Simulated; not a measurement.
## Single-point calculation, with input and output: LaSi6N3H18

The run: single-point calculation of LaSi6N3H18 (La(N(SiH3)2)3), multiplicity 3. Method and program: UKS r2SCAN-D4/def2-SVP.

The geometry comes from this level: PBE-D4/def2-SVP.

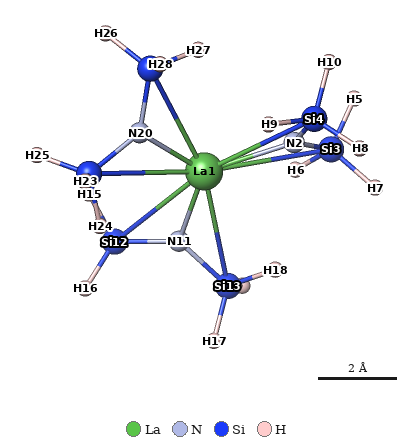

Fig. 1: The structure as given in the input (ball-and-stick view, seen at a tilt; atoms are numbered from 1 in the order of the input). Sticks mark near contacts.

Input
```yaml
crystal:
  periodic: [false, false, false]
  atoms:
    - {symbol: La, position_ang: [0.000814, 0.000321, 0.061857]}
    - {symbol: N, position_ang: [2.431771, -0.195848, 0.066541]}
    - {symbol: Si, position_ang: [3.339522, 1.121814, 0.767429]}
    - {symbol: Si, position_ang: [3.054018, -1.644104, -0.686716]}
    - {symbol: H, position_ang: [4.250225, 0.669315, 1.882990]}
    - {symbol: H, position_ang: [2.338568, 2.106101, 1.330262]}
    - {symbol: H, position_ang: [4.184855, 1.841608, -0.258365]}
    - {symbol: H, position_ang: [3.982413, -1.356823, -1.842371]}
    - {symbol: H, position_ang: [1.856465, -2.410507, -1.208103]}
    - {symbol: H, position_ang: [3.786552, -2.531498, 0.294873]}
    - {symbol: N, position_ang: [-1.045270, 2.203512, -0.012199]}
    - {symbol: Si, position_ang: [-2.640074, 2.345413, 0.686124]}
    - {symbol: Si, position_ang: [-0.106087, 3.446946, -0.801659]}
    - {symbol: H, position_ang: [-2.708111, 3.392751, 1.770899]}
    - {symbol: H, position_ang: [-2.983987, 1.001341, 1.289095]}
    - {symbol: H, position_ang: [-3.689168, 2.680140, -0.349358]}
    - {symbol: H, position_ang: [-0.818785, 4.064760, -1.980881]}
    - {symbol: H, position_ang: [1.162528, 2.785251, -1.296818]}
    - {symbol: H, position_ang: [0.285482, 4.558748, 0.145967]}
    - {symbol: N, position_ang: [-1.388655, -2.005282, 0.048249]}
    - {symbol: Si, position_ang: [-2.927451, -1.833889, -0.760113]}
    - {symbol: Si, position_ang: [-0.721084, -3.435928, 0.795492]}
    - {symbol: H, position_ang: [-3.100799, -2.796121, -1.910728]}
    - {symbol: H, position_ang: [-2.978264, -0.420681, -1.301420]}
    - {symbol: H, position_ang: [-4.094743, -2.016211, 0.184327]}
    - {symbol: H, position_ang: [-1.601963, -3.982220, 1.892681]}
    - {symbol: H, position_ang: [0.611199, -3.045093, 1.395934]}
    - {symbol: H, position_ang: [-0.479985, -4.543835, -0.203996]}
basis:
  gaussian: {orbitals: def2-SVP, initial_orbitals: start.molden}
magnetization: {spin_polarized: true, initial_magnetization: 2}
hamiltonian: {xc: r2scan, dispersion: d4}
scf: {omitted_lower_state_checks: [starts]}
output: {orbitals: {seedname: orbitals}}
```

Machine: 4 threads of Arm Neoverse V1, 23 GiB of memory available, shared host.

Launched with:
```bash
dft run in.yaml --threads 4 --pin off --events-out ev --progress --plain --max-ram 6963MiB
```

What the program printed
```
Functional definition: r2SCAN
  name "r2SCAN"
  cite "Furness, Kaplan, Ning, Perdew & Sun, J. Phys. Chem. Lett. 11, 8208 (2020) doi:10.1021/acs.jpclett.0c02405"
  cite "Furness, Kaplan, Ning, Perdew & Sun, J. Phys. Chem. Lett. 11, 9248 (2020) doi:10.1021/acs.jpclett.0c03077"
  parent r2scan
  parameter k0 = 0.174
  parameter k1 = 0.065
  parameter a1 = 4.9479
  exchange = r2scan_x(k0 = k0, k1 = k1, a1 = a1)
  correlation = r2scan_c
these checks for a lower state are left out or cut short: starts
2984 factors; their error is unknown
mean field evaluation 1: about -52866.4859 eV, gradient 4.5e0 eV
mean field evaluation 2: about -52866.5690 eV, gradient 9.3e-2 eV
mean field evaluation 4: about -52866.3244 eV, gradient 7.7e-4 eV
mean field -52866.32435253 eV, -1942.8015858736 hartree, gradient 1.6e-5 eV, S^2 2.007193; 0 other end points of the search recorded, 0 dependent functions left out
reference -52866.32438866 eV, -1942.8015872017 hartree; 68, 66 occupied and 204, 206 virtual orbitals, 2984 factors
Total energy: -52866.60656939 eV, -1942.8119571521 hartree
Checks for a lower state left out: starts
```

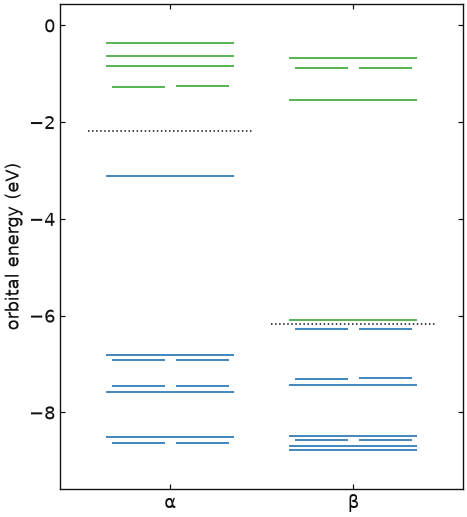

Fig. 2: Orbital energies near the frontier for α and β spins; the dotted line parts filled from empty levels, and levels within 0.02 eV of each other stand side by side. α: highest filled −3.12 eV, lowest empty −1.27 eV, 1.85 eV apart; β: highest filled −6.27 eV, lowest empty −6.09 eV, 0.18 eV apart.

Results in brief

| quantity | value |
| --- | --- |
| outcome | converged |
| total energy | −52866.6066 eV |
| mean-field energy | −52866.3244 eV |
| dispersion energy | −0.2822 eV |
| ⟨S²⟩ | 2.007 |
| SCF solution under orbital rotations | stable |
| HOMO (either spin) | −3.12 eV |
| LUMO (either spin) | −6.09 eV |
| wall time | 45 s (CPU time 2.9 min) |
| peak memory | 0.94 GiB |
